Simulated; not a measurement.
**CH4FGe radical: reading failed and doubtful runs**

3 inputs were typed for CH4FGe radical. Each is run as it stands; the log then has to tell whether the result can be used.

The runs use an electronic-structure code, Gaussian basis; the settings change from run to run.

## Step 1: The molecule

The structure was relaxed beforehand with PBE0-D4 in a triple-zeta def2 set.

SMILES `[CH3][GeH][F]`, 7 atoms, charge 0, spin multiplicity 2.

Atoms are counted from 1 here; the program's logs count them from 0.

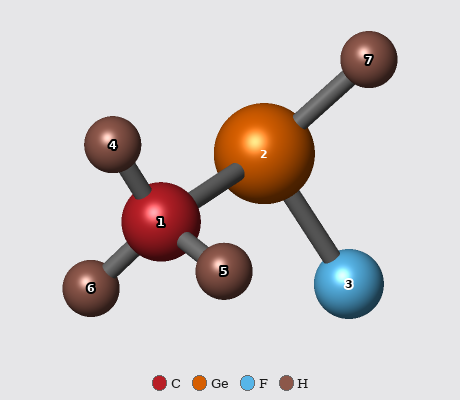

The structure; carbon red, germanium orange, fluorine blue, hydrogen brown; atoms are numbered from 1 in the order of the file.

## Step 2: Try 1

Input file in.yaml:

```yaml
crystal:
  periodic: [false, false, false]
  atoms:
    - {symbol: Xx, position_ang: [-0.598593, 0.484842, -0.373579]}
    - {symbol: Ge, position_ang: [0.703180, -0.693218, -0.068044]}
    - {symbol: F, position_ang: [0.313212, -2.012109, 0.799568]}
    - {symbol: H, position_ang: [-0.331524, 1.357337, -0.848589]}
    - {symbol: H, position_ang: [-0.916651, 0.822661, 0.531185]}
    - {symbol: H, position_ang: [-1.411694, -0.144700, -0.856549]}
    - {symbol: H, position_ang: [2.176844, 0.068175, 0.714641]}
basis:
  gaussian: {orbitals: 6-31G}
magnetization: {spin_polarized: true, initial_magnetization: 1}
hamiltonian: {xc: {name: LC-wPBE}}
scf: {lower_state_search: off}
output: {forces: true}
```

Run with:

```sh
$ dft run in.yaml --threads 4 --pin off --events-out ev --progress --plain --max-ram 10444MiB
```

Log:

```text
Error: YAML parse error: error: line 4 column 16: `Xx` is not an element symbol (H … Og, case-exact)
 --> <input>:4:16
  |
2 |   periodic: [false, false, false]
3 |   atoms:
4 |     - {symbol: Xx, position_ang: [-0.598593, 0.484842, -0.373579]}
  |                ^ `Xx` is not an element symbol (H … Og, case-exact)
5 |     - {symbol: Ge, position_ang: [0.703180, -0.693218, -0.068044]}
6 |     - {symbol: F, position_ang: [0.313212, -2.012109, 0.799568]}
  |
```

Wall time 0.05 s (4 threads of INTEL XEON PLATINUM 8581C at 2.10GHz, shared host).

**Diagnosis.** The program refused the input. An element symbol is wrong. Its coordinates are also moved off the relaxed structure (shortest distance 1.02 Å, against 1.09 Å), and have to be restored too. Cure: correct the symbol.

## Step 3: Try 2

Input file in.yaml:

```yaml
crystal:
  periodic: [false, false, false]
  atoms:
    - {symbol: C, position_ang: [-0.434238, 0.346376, -0.237372]}
    - {symbol: Ge, position_ang: [0.560395, -0.471605, -0.097797]}
    - {symbol: F, position_ang: [0.230889, -1.402386, 0.517321]}
    - {symbol: H, position_ang: [-0.200997, 0.984727, -0.519035]}
    - {symbol: H, position_ang: [-0.593034, 0.448790, 0.460512]}
    - {symbol: H, position_ang: [-0.844120, -0.009409, -0.626851]}
    - {symbol: H, position_ang: [1.465090, -0.018961, 0.471448]}
basis:
  gaussian: {orbitals: ANO-RCC-VTZP}
magnetization: {spin_polarized: true, initial_magnetization: 1}
hamiltonian: {xc: {name: PBE}, dispersion: d3bjatm}
```

The command is unchanged.

Log:

```text
Functional definition: PBE
  name "PBE"
  cite "Perdew, Burke & Ernzerhof, Phys. Rev. Lett. 77, 3865 (1996) doi:10.1103/PhysRevLett.77.3865"
  parent pbe
  parameter kappa = 0.804
  parameter beta = 0.06672455060314922
  exchange = pbe_x(kappa = kappa, mu = beta*pi^2/3)
  correlation = pbe_c(beta = beta)
1111 factors; their error is unknown
mean field evaluation 1: about -60850.2760 eV, gradient 9.1e1 eV
mean field evaluation 2: about -60803.8540 eV, gradient 1.3e2 eV
mean field evaluation 4: about -60874.7560 eV, gradient 1.7e1 eV
mean field evaluation 8: about -60875.0979 eV, gradient 1.7e-1 eV
mean field evaluation 16: about -60875.0666 eV, gradient 1.3e-4 eV
mean field -60875.06660592 eV, -2237.1174351653 hartree, gradient 2.5e-5 eV, S^2 0.750895; 0 other end points of the search recorded, 0 dependent functions left out
reference -60875.06667587 eV, -2237.1174377359 hartree; 26, 25 occupied and 133, 134 virtual orbitals, 1111 factors
Total energy: -60875.17475654 eV, -2237.1214096274 hartree
Relativity: scalar
```

It took 2.1 s on 4 threads of INTEL XEON PLATINUM 8581C at 2.10GHz, shared host; peak memory 0.29 GiB.

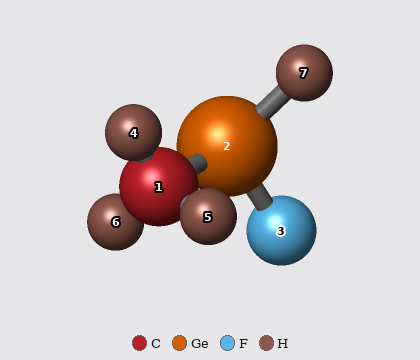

The geometry of this input.

**Diagnosis.** It ended without an error, which proves nothing about the input. The geometry is squeezed well below its size. The shortest distance is 0.67 Å (C1–H6), against 1.09 Å in the relaxed molecule. Its energy is no property of the relaxed molecule. Cure: use the relaxed coordinates.

## Step 4: Try 3

Input file in.yaml:

```yaml
crystal:
  periodic: [false, false, false]
  atoms:
    - {symbol: C, position_ang: [-0.620339, 0.494824, -0.339102]}
    - {symbol: Ge, position_ang: [0.933991, -0.673721, -0.139710]}
    - {symbol: F, position_ang: [0.384815, -2.003408, 0.862201]}
    - {symbol: H, position_ang: [-0.334995, 1.406753, -0.865058]}
    - {symbol: H, position_ang: [-0.988391, 0.747983, 0.657875]}
    - {symbol: H, position_ang: [-1.406867, -0.013442, -0.895501]}
    - {symbol: H, position_ang: [2.092985, -0.027087, 0.673497]}
basis:
  gaussian: {orbitals: cc-pVTZ-DK}
magnetization: {spin_polarized: true, initial_magnetization: 1}
hamiltonian: {xc: {name: M06-2X}, pseudopotentials: {relativity: scalar}}
output: {forces: true}
```

Launched as before.

Log:

```text
Error: YAML parse error: error: line 14 column 19: hamiltonian.xc: no functional is named "M06-2X"; the names, which are not case-sensitive, are SVWN5, SPW92, PBE, PBE0, PBEsol, revPBE, revPBE0, RPBE, rPW86-PBE, HSE06, wPBEh, LC-wPBE, HISS, HF, BLYP, B3LYP, B3LYP5, BHLYP, CAM-B3LYP, r2SCAN, r2SCANh, r2SCAN0, r2SCAN50, B97, wB97, wB97X, wB97X-V, B97M-V, wB97M-V, B2PLYP, B2GP-PLYP, PBE0-DH, PBE-QIDH
  --> <input>:14:19
   |
12 |   gaussian: {orbitals: cc-pVTZ-DK}
13 | magnetization: {spin_polarized: true, initial_magnetization: 1}
14 | hamiltonian: {xc: {name: M06-2X}, pseudopotentials: {relativity: scalar}}
   |                   ^ hamiltonian.xc: no functional is named "M06-2X"; the names, which are not case-sensitive, are SVWN5, SPW92, PBE, PBE0, PBEsol, revPBE, revPBE0, RPBE, rPW86-PBE, HSE06, wPBEh, LC-wPBE, HISS, HF, BLYP, B3LYP, B3LYP5, BHLYP, CAM-B3LYP, r2SCAN, r2SCANh, r2SCAN0, r2SCAN50, B97, wB97, wB97X, wB97X-V, B97M-V, wB97M-V, B2PLYP, B2GP-PLYP, PBE0-DH, PBE-QIDH
15 | output: {forces: true}
   |
```

Run time: 0.05 s. Hardware: 4 threads of INTEL XEON PLATINUM 8581C at 2.10GHz, shared host.

**Diagnosis.** Refused before any calculation. The method's name isn't one that the program takes here. To mend it, name a functional that the program knows.

## Step 5: Summary

```csv
try,level,ended,cause,time
1,LC-wPBE/6-31G,refused,an element symbol is wrong,0.05 s
2,PBE/ANO-RCC-VTZP,converged,the geometry is squeezed well below its size,2.1 s
3,M06-2X/cc-pVTZ-DK,refused,the method's name isn't one that the program takes here,0.05 s
```

In words: 2 refused, 1 converged. A refusal costs next to no computing time. The dangerous case is the input that converges on a wrong geometry, charge, spin, basis or grid: often only a look at the input shows it.

Hardware used for the timed run behind this: 4 threads of Intel Xeon Platinum 8581C. The machine was shared with other jobs. The program was a development build.
